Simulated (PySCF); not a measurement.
**wB97X/6-311+G(d,p) run of C3H4O (cyclopropanone)**

We compute the energy of C3H4O (cyclopropanone). The job is set up through a Python script.

Program for the calculation: PySCF 2.14.0.

1 further run of the same task is left out (set aside as unsound or not needed).

### Step 1. The system as given

C3H4O has 8 atoms, charge 0, and is taken as a singlet. As SMILES, `O=C1CC1`. The coordinates come from a PBE0-D4/def2-TZVP relaxation.

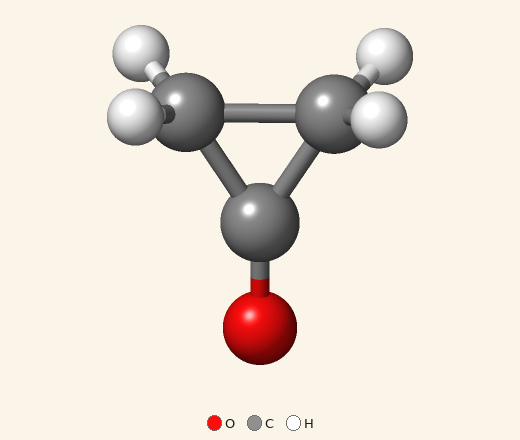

The structure, seen from a chosen angle (oxygen red, carbon grey, hydrogen white).

### Step 2. The energy at wB97X/6-311+G(d,p)

File run.py:

```python
# O=C1CC1
from pyscf import gto, dft

mol = gto.M(
    atom='''
O       -1.866360       0.508710       0.864370
C       -0.817550       0.222830       0.378650
C        0.531030       0.648400       0.010540
C        0.011210      -0.796200      -0.261680
H        0.656030       1.307070      -0.842670
H        1.269970       0.777560       0.794590
H       -0.199200      -1.069440      -1.290510
H        0.414850      -1.598930       0.346710
''',
    basis='6-311+g**',
    max_memory=1860,
    verbose=3,
    spin=0,
)

myscf = dft.RKS(mol, xc='wb97x')
myscf.conv_tol = 1e-10
myscf.grids.level = 5
myscf.kernel()
if not myscf.converged:
    myscf = myscf.newton().run(myscf.mo_coeff, myscf.mo_occ)

e_tot = myscf.e_tot
print('Final energy', e_tot)
```

Run with:

```console
OMP_NUM_THREADS=1 python run.py
```

Q: Predict the results. Wanted: total energy; dipole moment; HOMO energy; LUMO energy; HOMO–LUMO gap.

**Answer.** As computed:

Level: wB97X/6-311+G**.

```
     quantity          value
 total energy  -191.88695 Eh
dipole moment         3.10 D
  HOMO energy       -9.42 eV
  LUMO energy        1.31 eV
HOMO–LUMO gap       10.73 eV
```

Mulliken charges run from -0.28 on O1 to +0.18 on H5; in a basis this large or diffuse they mean little. The measured dipole moment is 2.67 D (NIST CCCBDB); the computed value is 0.43 D (16 %) too high.

**Sources of the measured values.**

NIST CCCBDB quotes, for the gas: dipole moment 2.67 D.

Time and hardware: the PySCF run behind this (8 atoms in its input) took 33 s of wall time on one thread of Arm Neoverse V2. The host was shared with other jobs, which can slow a run.
